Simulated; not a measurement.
# What SnTe (F-43m) distorts into, part 2 of 3

Wanted: the energy along a soft mode of SnTe (F-43m) and the structure at the end.

DFT PBEsol, scalar-relativistic, plane waves, PAW; PAW set soft_1.

So far, highest frequency on the path or at a solved wavevector (cm⁻¹): step 2 (the dispersion) 120. Also lowest frequency on the path (cm⁻¹): step 2 -37.4.

## Step 4: The mode frozen in, largest atomic shift 0.32 Å

The atoms are moved along the unstable eigenvector, the largest shift by 0.32 Å, with the cell fixed.

Input file input.yaml:

```yaml
crystal:
  lattice:
    - [0.0, -3.5416960247, -3.5416960247]
    - [0.0, 3.5416960247, -3.5416960247]
    - [7.0833920494, 0.0, 0.0]
  atoms:
    - { symbol: Sn, position: [0.5170271133, 0.5170271133, 0.5] }
    - { symbol: Sn, position: [-0.0170271133, -0.0170271133, 0.0] }
    - { symbol: Te, position: [0.0451760961, 0.4548239039, 0.25] }
    - { symbol: Te, position: [0.4548239039, 0.0451760961, 0.75] }
kpoints:
  mp_grid: { grid: [8, 8, 6] }
hamiltonian:
  xc: pbesol
  pseudopotentials: { kind: paw, paw: { folder: soft_1 }, xc_functional: pbe }
scf:
  occupations: { method: methfessel_paxton, width: 0.2 }
output:
  forces: true
  stress: true
  eigenvalues: true
```

Command:

```bash
dft run input.yaml --threads 4 --pin off --max-ram 10240MiB --backend cpu --events-out ev --progress --plain --runs-dir out
```

Numbers of over 12 decimals in the logs are rounded to 6 here.

Log:

```text
[...]
Crystal: 4 atoms, lattice volume = 177.703 Å³
Basis set: ecut = 420 eV, 3531 PW (Γ), exchange–correlation on 72×72×96 points (8 copies of the dense FFT grid, shifted against one another)
Bands: 36, of which v1, the nominal top of the filled ones, is band 30 counted from 1 (29 counted from 0)
Symmetry: 4 space group operations
[...]
k-points: 84 of 384 (time reversal used)
[...]
k-point 0: bands = [... 26 lower, 3.4035, 3.4923, 3.5553, 4.5397, 5.4450, 6.3631, 6.3915, 6.7187, ... 2 higher]
  k-point 1: bands = [... 26 lower, 3.2815, 3.3428, 3.7658, 4.5816, 5.4698, 6.2069, 6.5853, 6.9390, ... 2 higher]
  k-point 2: bands = [... 26 lower, 2.9874, 3.0280, 4.1995, 4.6289, 5.5462, 5.9089, 7.1145, 7.4308, ... 2 higher]
  k-point 83: bands = [... 26 lower, 1.9718, 1.9718, 5.3841, 5.3841, 6.8273, 6.8273, 7.7625, 7.7625, ... 2 higher]
[key lines of the parts left out:]
SCF converged after 10 iterations
Free energy (F): -25702.619521 eV
Fermi energy:    5.429750 eV
P = ⅓ Tr σ = -0.3075 GPa (-3.075 kbar)
```

Elapsed: 6.5 s, on 4 threads of Intel Xeon 6975P-C (Granite Rapids), shared host; peak memory 0.71 GiB.

This step gave:

| Quantity | Value |
| --- | --- |
| pressure | -0.3075 GPa |
| energy from the undistorted cell | -7.794 meV/atom |

The energy, extrapolated to zero smearing, is -7.79 meV/atom against the undistorted cell.

The run ends at a pressure of -0.31 GPa, with forces up to 0.13 eV/Å.

## Step 5: Energy along the mode, all amplitudes (two of the runs are shown above)

An imaginary frequency means negative curvature, so the energy should fall and then rise again as anharmonic terms take over.

This step gave:

```yaml
depth_at_the_lowest_point_sampled: 7.794 meV/atom
largest_atomic_shift_at_that_point: 0.32 Å
```

Energy from the parent against largest atomic shift:

| largest atomic shift (Å) | energy from the parent (meV/atom) |
| --- | --- |
| 0.000 | 0 |
| 0.040 | -0.26 |
| 0.080 | -1.00 |
| 0.140 | -2.79 |
| 0.220 | -5.54 |
| 0.320 | -7.79 |
| 0.450 | -5.80 |
| 0.600 | 7.57 |

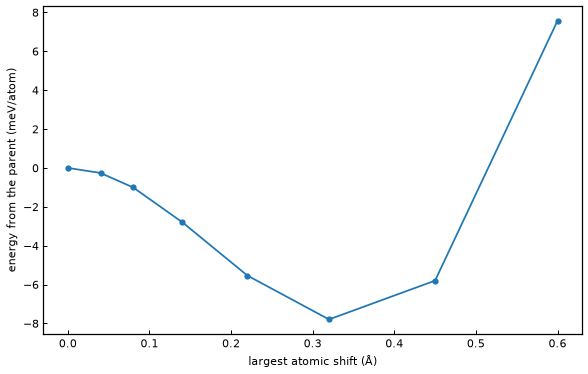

Energy from the parent against largest atomic shift.

Displacement at unit largest shift by atom:

| atom | x (Å) | y (Å) | z (Å) | size |
| --- | --- | --- | --- | --- |
| Sn1 | 0.00 | 0.00 | -0.38 | 0.38 |
| Sn2 | 0.00 | 0.00 | 0.38 | 0.38 |
| Te3 | 0.00 | -1.00 | 0.00 | 1.00 |
| Te4 | 0.00 | 1.00 | 0.00 | 1.00 |

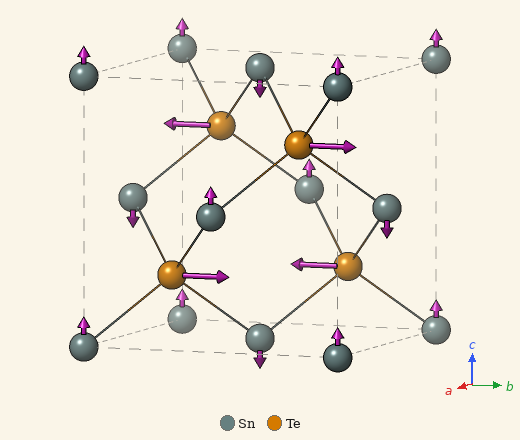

Displacement at unit largest shift as arrows, the longest 1 Å. Bonds to atoms that aren't drawn are left out. Some periodic images of atoms are drawn too.

The lowest of the steps tried is at 0.32 Å, 7.79 meV/atom below the parent; the bottom of the well need not coincide with a step.

## Step 6: Relaxation from the frozen mode

Starting from the lowest point found, all atoms and the cell are let go, so that strain and other modes of the same symmetry can join in.

input.yaml: that of step 4 with these lines changed.

```diff
@@ -21 +21,6 @@
   eigenvalues: true
+relax:
+  adjacent_minimum: "off"
+  f_tol: 0.002
+  max_steps: 120
+  cell: { stress_tol: 0.03 }
```

Log:

```text
[...]
Crystal: 4 atoms, lattice volume = 177.703 Å³
Basis set: ecut = 420 eV, 3531 PW (Γ), exchange–correlation on 72×72×96 points (8 copies of the dense FFT grid, shifted against one another)
Bands: 36, of which v1, the nominal top of the filled ones, is band 30 counted from 1 (29 counted from 0)
Symmetry: 4 space group operations
[...]
k-points: 84 of 384 (time reversal used)
[...]
SCF iter   1: F=—  HF=-25702.717295 eV  |F-HF|=—  |Δ(HF+E_count)|=         —  Δρ=1.23e-2  dr2=4.63e-1  ethr=3.10e-3  ⟨swp⟩=7.2  Hψ=12551  notcnv=0
[...]
SCF iter  10: F=-25702.619521 eV  HF=-25702.619521 eV  |F-HF|=3.06e-8  |Δ(HF+E_count)|=   1.29e-7  S|Δr|=    0.00e0  Δρ=2.38e-6  dr2=2.24e-8  ethr=1.67e-10  ⟨swp⟩=5.0  Hψ=9722  notcnv=0
SCF 1 converged in 10 iterations: F = -25702.619521 eV  dr2 = 2.24e-8
[...]
relax step   1: F+E_penalty+E_count = -25702.61952147 eV  Δ(F+E_penalty+E_count) = +0.000e0 eV  max|allowed force component| = 1.250e-1 eV/Å  Δτ_max = 0.0000 Å  P = -0.308 GPa  Ω = 177.703 Å³  (10 SCF iters, dr2 threshold 1.00e-7 eV, accepted)
Crystal: 4 atoms, lattice volume = 174.037 Å³
Basis set: ecut = 420 eV, 3415 PW (Γ), exchange–correlation on 72×72×96 points (8 copies of the dense FFT grid, shifted against one another)
[...]
SCF iter   5: F=-25702.649204 eV  HF=-25702.649204 eV  |F-HF|=9.97e-10  |Δ(HF+E_count)|=   2.80e-7  S|Δr|=    0.00e0  Δρ=1.35e-5  dr2=3.49e-7  ethr=6.67e-10  ⟨swp⟩=5.9  Hψ=16980  notcnv=0
SCF 2 converged in 5 iterations: F = -25702.649204 eV  dr2 = 3.49e-7
[...]
relax step   2: F+E_penalty+E_count = -25702.64920378 eV  Δ(F+E_penalty+E_count) = -2.968e-2 eV  max|allowed force component| = 5.553e-2 eV/Å  Δτ_max = 0.0883 Å  P = -0.202 GPa  Ω = 174.037 Å³  energy of the carried Pulay correction = +3.147e-4 eV  (5 SCF iters, dr2 threshold 4.00e-7 eV, accepted)
Crystal: 4 atoms, lattice volume = 167.707 Å³
Basis set: ecut = 420 eV, 3255 PW (Γ), exchange–correlation on 72×72×96 points (8 copies of the dense FFT grid, shifted against one another)
[...]
SCF iter   7: F=-25702.724036 eV  HF=-25702.724036 eV  |F-HF|=2.87e-7  |Δ(HF+E_count)|=   1.16e-6  S|Δr|=    0.00e0  Δρ=8.17e-6  dr2=2.32e-7  ethr=6.67e-10  ⟨swp⟩=7.2  Hψ=13574  notcnv=0
SCF 3 converged in 7 iterations: F = -25702.724036 eV  dr2 = 2.32e-7
relax step   3: F+E_penalty+E_count = -25702.72403638 eV  Δ(F+E_penalty+E_count) = -7.483e-2 eV  max|allowed force component| = 1.043e-1 eV/Å  Δτ_max = 0.1329 Å  P = -0.150 GPa  Ω = 167.707 Å³  energy of the carried Pulay correction = +8.850e-4 eV  (7 SCF iters, dr2 threshold 4.00e-7 eV, accepted)
[... from here on, the SCF cycles and remarks between the steps are left out ...]
relax step   4: F+E_penalty+E_count = -25702.83010474 eV  Δ(F+E_penalty+E_count) = -1.061e-1 eV  max|allowed force component| = 9.132e-2 eV/Å  Δτ_max = 0.1167 Å  P = -0.338 GPa  Ω = 162.142 Å³  energy of the carried Pulay correction = +1.417e-3 eV  (7 SCF iters, dr2 threshold 4.00e-7 eV, accepted)
relax step   5: F+E_penalty+E_count = -25702.94655299 eV  Δ(F+E_penalty+E_count) = -1.164e-1 eV  max|allowed force component| = 2.910e-1 eV/Å  Δτ_max = 0.1033 Å  P = -0.331 GPa  Ω = 156.027 Å³  energy of the carried Pulay correction = +2.037e-3 eV  (7 SCF iters, dr2 threshold 4.00e-7 eV, accepted)
relax step   6: F+E_penalty+E_count = -25703.10670280 eV  Δ(F+E_penalty+E_count) = -1.601e-1 eV  max|allowed force component| = 2.755e-1 eV/Å  Δτ_max = 0.1279 Å  P = -0.275 GPa  Ω = 149.454 Å³  energy of the carried Pulay correction = +2.751e-3 eV  (6 SCF iters, dr2 threshold 4.00e-7 eV, accepted)
relax step   7: F+E_penalty+E_count = -25703.27286936 eV  Δ(F+E_penalty+E_count) = -1.662e-1 eV  max|allowed force component| = 3.941e-1 eV/Å  Δτ_max = 0.1594 Å  P = -0.210 GPa  Ω = 142.474 Å³  energy of the carried Pulay correction = +3.569e-3 eV  (6 SCF iters, dr2 threshold 4.00e-7 eV, accepted)
relax step   8: F+E_penalty+E_count = -25703.44330169 eV  Δ(F+E_penalty+E_count) = -1.704e-1 eV  max|allowed force component| = 3.065e-1 eV/Å  Δτ_max = 0.1949 Å  P = -0.101 GPa  Ω = 136.262 Å³  energy of the carried Pulay correction = +4.355e-3 eV  (5 SCF iters, dr2 threshold 4.00e-7 eV, accepted)
relax step   9: F+E_penalty+E_count = -25703.57288508 eV  Δ(F+E_penalty+E_count) = -1.296e-1 eV  max|allowed force component| = 4.364e-1 eV/Å  Δτ_max = 0.1952 Å  P = +0.433 GPa  Ω = 130.609 Å³  energy of the carried Pulay correction = +5.125e-3 eV  (6 SCF iters, dr2 threshold 4.00e-7 eV, accepted)
relax step  10: F+E_penalty+E_count = -25703.67974014 eV  Δ(F+E_penalty+E_count) = -1.069e-1 eV  max|allowed force component| = 1.998e-1 eV/Å  Δτ_max = 0.1930 Å  P = -0.593 GPa  Ω = 131.196 Å³  energy of the carried Pulay correction = +5.042e-3 eV  (5 SCF iters, dr2 threshold 4.00e-7 eV, accepted)
relax step  11: F+E_penalty+E_count = -25703.73843106 eV  Δ(F+E_penalty+E_count) = -5.869e-2 eV  max|allowed force component| = 1.565e-1 eV/Å  Δτ_max = 0.1942 Å  P = +1.751 GPa  Ω = 122.358 Å³  energy of the carried Pulay correction = +6.352e-3 eV  (7 SCF iters, dr2 threshold 4.00e-7 eV, accepted)
relax step  12: F+E_penalty+E_count = -25703.78336136 eV  Δ(F+E_penalty+E_count) = -4.493e-2 eV  max|allowed force component| = 2.198e-2 eV/Å  Δτ_max = 0.1196 Å  P = -0.185 GPa  Ω = 126.695 Å³  energy of the carried Pulay correction = +5.691e-3 eV  (5 SCF iters, dr2 threshold 4.00e-7 eV, accepted)
relax step  13: F+E_penalty+E_count = -25703.78476568 eV  Δ(F+E_penalty+E_count) = -1.404e-3 eV  max|allowed force component| = 3.653e-3 eV/Å  Δτ_max = 0.0209 Å  P = +0.023 GPa  Ω = 126.281 Å³  energy of the carried Pulay correction = +5.752e-3 eV  (4 SCF iters, dr2 threshold 3.83e-7 eV, accepted)
relax step  14: F+E_penalty+E_count = -25703.78478911 eV  Δ(F+E_penalty+E_count) = -2.342e-5 eV  max|allowed force component| = 6.419e-4 eV/Å  Δτ_max = 0.0034 Å  P = +0.001 GPa  Ω = 126.377 Å³  energy of the carried Pulay correction = +5.738e-3 eV  (5 SCF iters, dr2 threshold 4.76e-9 eV, accepted)
Basis set: ecut = 420 eV, 2457 PW (Γ), exchange–correlation on 60×60×108 points (8 copies of the dense FFT grid, shifted against one another)
[...]
SCF iter   5: F=-25703.784195 eV  HF=-25703.784195 eV  |F-HF|=3.64e-12  |Δ(HF+E_count)|=  3.64e-11  S|Δr|=    0.00e0  Δρ=1.03e-7  dr2=6.67e-12  ethr=1.00e-12  ⟨swp⟩=6.6  Hψ=18065  notcnv=0
SCF 15 converged in 5 iterations: F = -25703.784195 eV  dr2 = 6.67e-12
relax step  15: F+E_penalty+E_count = -25703.78419457 eV  Δ(F+E_penalty+E_count) = +5.945e-4 eV  max|allowed force component| = 6.414e-4 eV/Å  Δτ_max = 0.0000 Å  P = -0.012 GPa  Ω = 126.377 Å³  stress off target by 1.96e-2 GPa  SCF on the basis re-selected at this cell (its energy is not comparable with the rows above)  (5 SCF iters)
basis re-selected at this cell: Δ(F+E_penalty+E_count) = +5.945e-4 eV, ΔP = -0.013 GPa vs the last step (what re-selecting the basis moved, of the pressure what is left beyond the Pulay correction that the steps carried, after the strain that the cell walked since its last selection, with what the two solves' SCF thresholds leave and, on support functions, any second-order correction that the steps lacked; it is no measure of the basis error at this ecutwfc). The dense FFT grid was sized anew with the basis: this SCF ran on 30×30×54 points, the steps before it on 36×36×48, so part of this shift can come from that change (see relax.cell in the input reference). [rest of the remark cut]
SCF converged after 5 iterations
[...]
Free energy (F): -25703.784195 eV
[...]
Internal energy: -25703.784979 eV  (E = F + TS)
E sigma→0 (E₀):  -25703.784391 eV
Entropy (-TS):   0.000785 eV (0.196 meV/atom)
Fermi energy:    9.365568 eV
[...]
--- Forces (eV/Å), atoms counted from 1 ---
  atom   1  Sn     0.00000000     0.00000000    -0.00064140
  atom   2  Sn     0.00000000     0.00000000     0.00064140
  atom   3  Te     0.00000000    -0.00012265     0.00000000
  atom   4  Te    -0.00000000     0.00012265     0.00000000
  max |Σ_I F_I| component: 0.00e0 eV/Å
--- Stress (GPa, compression-positive) ---
       -0.009276       0.000000       0.000000
        0.000000      -0.006166       0.000000
        0.000000       0.000000      -0.019559
  P = ⅓ Tr σ = -0.0117 GPa (-0.117 kbar)
--- Band table (eV; the first three rows and the last of 84) ---
  k-point 0: bands = [... 26 lower, 7.5184, 7.9789, 7.9813, 9.4319, 10.3907, 11.1209, 11.1245, 11.5721, ... 2 higher]
  k-point 1: bands = [... 26 lower, 7.5489, 7.9482, 7.9507, 9.1785, 10.6519, 11.1164, 11.1198, 11.5056, ... 2 higher]
  k-point 2: bands = [... 26 lower, 7.6332, 7.8633, 7.8662, 8.7041, 11.1328, 11.1355, 11.1479, 11.3561, ... 2 higher]
  k-point 83: bands = [... 26 lower, 6.3762, 6.3762, 6.6361, 6.6361, 10.8937, 10.8937, 11.9021, 11.9021, ... 2 higher]
--- Relaxed structure (14 steps of the walk, 14 accepted, 1 SCFs on fresh bases) ---
  F+E_penalty+E_count = -25703.78419457 eV   max|allowed force component| = 6.414e-4 eV/Å   (the final SCF, on the basis selected at the relaxed cell)
  cell:  # Å, volume = 126.3767 Å³
    - [0.0, -3.749215, -2.165710]
    - [0.0, 3.749215, -2.165710]
    - [7.782088, 0.0, 0.0]
  atoms:
    - { symbol: Sn, position: [0.749900, 0.749900, 0.5] }
    - { symbol: Sn, position: [-0.249900, -0.249900, 0] }
    - { symbol: Te, position: [0.083406, 0.416594, 0.25] }
    - { symbol: Te, position: [0.416594, 0.083406, 0.75] }
```

Elapsed: 93 s, on 4 threads; peak memory 0.78 GiB.

The steps of the relaxation:

| step | energy less that of the first step (eV) | largest force component (eV/Å) | pressure (GPa) | volume (Å³) |
| --- | --- | --- | --- | --- |
| 1 | 0.0000 | 0.1250 | -0.31 | 177.70 |
| 2 | -0.0297 | 0.0555 | -0.20 | 174.04 |
| 3 | -0.1045 | 0.1043 | -0.15 | 167.71 |
| 4 | -0.2106 | 0.0913 | -0.34 | 162.14 |
| 5 | -0.3270 | 0.2910 | -0.33 | 156.03 |
| 6 | -0.4872 | 0.2755 | -0.28 | 149.45 |
| 7 | -0.6533 | 0.3941 | -0.21 | 142.47 |
| 8 | -0.8238 | 0.3065 | -0.10 | 136.26 |
| 9 | -0.9534 | 0.4364 | 0.43 | 130.61 |
| 10 | -1.0602 | 0.1998 | -0.59 | 131.20 |
| 11 | -1.1189 | 0.1565 | 1.75 | 122.36 |
| 12 | -1.1638 | 0.0220 | -0.19 | 126.69 |
| 13 | -1.1652 | 0.0037 | 0.02 | 126.28 |
| 14 | -1.1653 | 0.0006 | 0.00 | 126.38 |
| 15* | -1.1647 | 0.0006 | -0.01 | 126.38 |

Relaxation steps marked * repeat the geometry before them on a plane-wave basis chosen anew for their cell, so energy and pressure can jump there.

The run keeps the 4 symmetry operations that it works with, so distortions that break them were not tested.

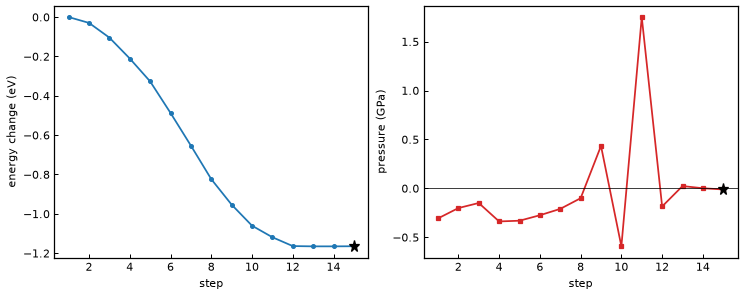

Energy and pressure along the relaxation. Stars mark steps on a basis chosen anew.

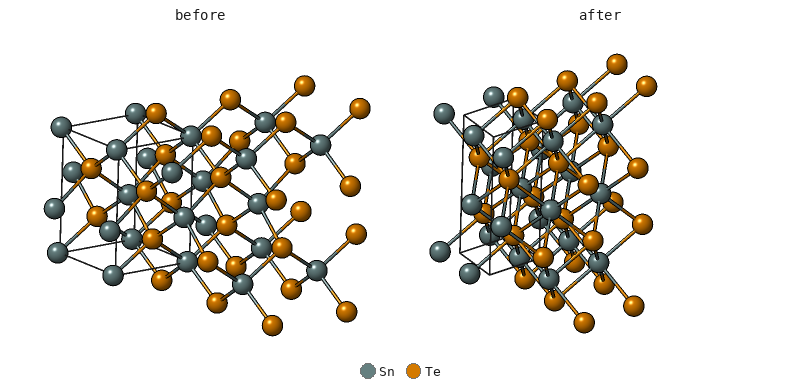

The structure before and after the relaxation, drawn at the same scale.

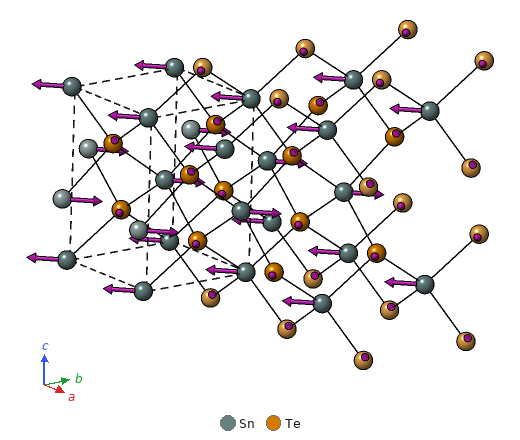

Displacements in the relaxation, exaggerated, measured against the changing cell; the longest in the cell stands for 1.01 Å. 2×2×1 cells are drawn. Some periodic images of atoms are drawn too.

| cell as run | before | after | change |
| --- | --- | --- | --- |
| a (Å) | 5.009 | 4.330 | -13.6 % |
| b (Å) | 5.009 | 4.330 | -13.6 % |
| c (Å) | 7.083 | 7.782 | +9.9 % |
| γ (°) | 90.00 | 119.97 | +33.3 % |
| volume (Å³/atom) | 44.43 | 31.59 | -28.9 % |

The atoms that moved most (Å, as changes of fractional coordinates times the final cell):

| atom | dx | dy | dz | length |
| --- | --- | --- | --- | --- |
| Sn2 | 0.000 | 0.000 | 1.009 | 1.009 |
| Sn1 | 0.000 | 0.000 | -1.009 | 1.009 |
| Te3 | 0.000 | -0.287 | 0.000 | 0.287 |
| Te4 | 0.000 | 0.287 | 0.000 | 0.287 |

Final coordinates:

```xyz
4
Lattice="0.0000 -3.7492 -2.1657 0.0000 3.7492 -2.1657 7.7821 0.0000 0.0000" Properties=species:S:1:pos:R:3 pbc="T T T"
Sn    3.8910    0.0000   -3.2481
Sn    0.0000    0.0000    1.0824
Te    1.9455    1.2492   -1.0829
Te    5.8366   -1.2492   -1.0829
```

This step gave:

```yaml
pressure: -0.01167 GPa
volume_per_atom: 31.59 Å³
```

The distorted start has space group C222_1; the relaxation ends in P6_3/mmc.

## Step 7: The new phase in its own primitive cell

The relaxed structure is symmetrised, reduced to its primitive cell and relaxed tightly, as its phonons need.

input.yaml, the sections that differ from step 6:

```yaml
crystal:
  lattice:
    - [4.32977095, 0.0, 0.0]
    - [-2.164885475, 3.7496916353, 0.0]
    - [0.0, 0.0, 7.7820881499]
  atoms:
    - { symbol: Sn, position: [0.0, 0.0, 0.5] }
    - { symbol: Sn, position: [0.0, 0.0, 0.0] }
    - { symbol: Te, position: [0.3333333333, 0.6666666667, 0.25] }
    - { symbol: Te, position: [0.6666666667, 0.3333333333, 0.75] }
kpoints:
  mp_grid: { grid: [12, 12, 6] }
relax:
  adjacent_minimum: "off"
  f_tol: 0.001
  max_steps: 60
  cell: { stress_tol: 0.01 }
# hamiltonian, scf, output: as in step 6
```

Log:

```text
[...]
Crystal: 4 atoms, lattice volume = 126.345 Å³
Basis set: ecut = 420 eV, 2457 PW (Γ), exchange–correlation on 60×60×108 points (8 copies of the dense FFT grid, shifted against one another)
Bands: 36, of which v1, the nominal top of the filled ones, is band 30 counted from 1 (29 counted from 0)
Symmetry: 24 space group operations
[...]
k-points: 76 of 864
[...]
--- Relaxed structure (4 steps of the walk, 4 accepted, 1 SCFs on fresh bases) ---
[...]
cell:  # Å, volume = 125.8204 Å³
    - [4.304109, 0.0, 0]
    - [-2.152054, 3.727467, 1.273039929201859e-19]
    - [0, 2.64205964409687e-19, 7.842491]
  atoms:
    - { symbol: Sn, position: [0, 0, 0.500000] }
    - { symbol: Sn, position: [0, 0, 0] }
    - { symbol: Te, position: [0.333333, 0.666667, 0.250000] }
    - { symbol: Te, position: [0.666667, 0.333333, 0.75] }
[key lines of the parts left out:]
SCF converged after 6 iterations
Free energy (F): -25703.782403 eV
Fermi energy:    9.458095 eV
P = ⅓ Tr σ = 0.0046 GPa (0.046 kbar)
```

Wall time 13 s (4 threads); peak memory 0.64 GiB; 48 s of CPU time.

Relaxation path:

| step | energy less that of the first step (eV) | largest force component (eV/Å) | pressure (GPa) | volume (Å³) |
| --- | --- | --- | --- | --- |
| 1 | 0.0000 | 0.0000 | -0.03 | 126.34 |
| 2 | -0.0008 | 0.0000 | -0.01 | 126.10 |
| 3 | -0.0011 | 0.0000 | 0.00 | 125.83 |
| 4 | -0.0011 | 0.0000 | 0.00 | 125.82 |
| 5* | -0.0011 | 0.0000 | 0.00 | 125.82 |

Relaxation steps marked * repeat the geometry before them on a plane-wave basis chosen anew for their cell, so energy and pressure can jump there.

The run keeps the 24 symmetry operations that it works with, so distortions that break them were not tested.

| conventional cell, symmetrised | before | after | change |
| --- | --- | --- | --- |
| a (Å) | 4.330 | 4.304 | -0.6 % |
| b (Å) | 4.330 | 4.304 | -0.6 % |
| c (Å) | 7.782 | 7.842 | +0.8 % |
| volume (Å³/atom) | 31.59 | 31.46 | -0.4 % |

The relaxed structure:

```xyz
4
Lattice="4.3041 0.0000 0.0000 -2.1521 3.7275 0.0000 0.0000 0.0000 7.8425" Properties=species:S:1:pos:R:3 pbc="T T T"
Sn    0.0000    0.0000    3.9212
Sn    0.0000    0.0000    0.0000
Te    0.0000    2.4850    1.9606
Te    2.1521    1.2425    5.8819
```

This step gave:

```yaml
pressure: 0.004616 GPa
volume_per_atom: 31.46 Å³
```

The forces vanish by symmetry and the pressure is 0.005 GPa, within the tolerances set. The cell now holds 31.46 Å³/atom.

(Continued in part 3 of 3.)

[Logs are printed without paths, hosts, clocks, repeated set-up lines and the standing remarks that a program may print on its own settings, such as how far it seeks lower states.]

[Hosts, paths, dates, database ids (printed as entryN), source tags and the programs' standing remarks are cut or masked in the printed files.]
